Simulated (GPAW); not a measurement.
# What local fields do to KBr

KBr, cubic, space group Fm3̄m (No. 225), with a = 6.600 Å. The response was computed with PBE in GPAW, with local fields in the random-phase approximation (RPA), on a mesh of 14 × 14 × 14 k-points, with Lorentzian lines of 0.20 eV full width, widened afterwards by a Gaussian of 0.28 eV to dampen the ripples of the k-mesh.

The dashed curve comes from the same bands and matrix elements, but takes the inner field as uniform.

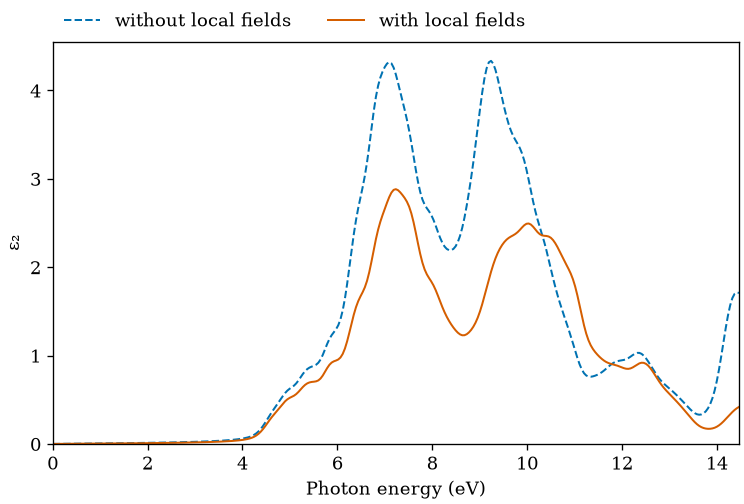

Local fields take the electrons' dielectric constant ε∞ from 2.82 to 2.36, a change of −16.5 %. Over the range shown they shrink the area under ε₂ by 29 %.

Weak waves in the curves can still stem from the k-mesh. The attraction between electron and hole is left out; with a gap this wide it binds excitons that shape the first part of a measured spectrum. Since PBE tends to underestimate gaps, a measured spectrum probably starts at higher energy, and what the run absorbs below the true gap is an error of the functional.

Measured cost of this study's runs, whether or not they are used above (GPAW, PBE, KBr, 2 atoms, cutoff 450 eV), all on 1 thread of Arm Neoverse V2, shared host:

| run | k-mesh | local-field cutoff | wall time |
| --- | --- | --- | --- |
| SCF | 6×6×6 | – | 4.5 s |
| states at fixed density | 14×14×14 | – | 2.8 min |
| dielectric function | 14×14×14 | 60 eV | 20 s |

Each time is that of one step. Some steps read the files of earlier runs, which need not all be listed here.
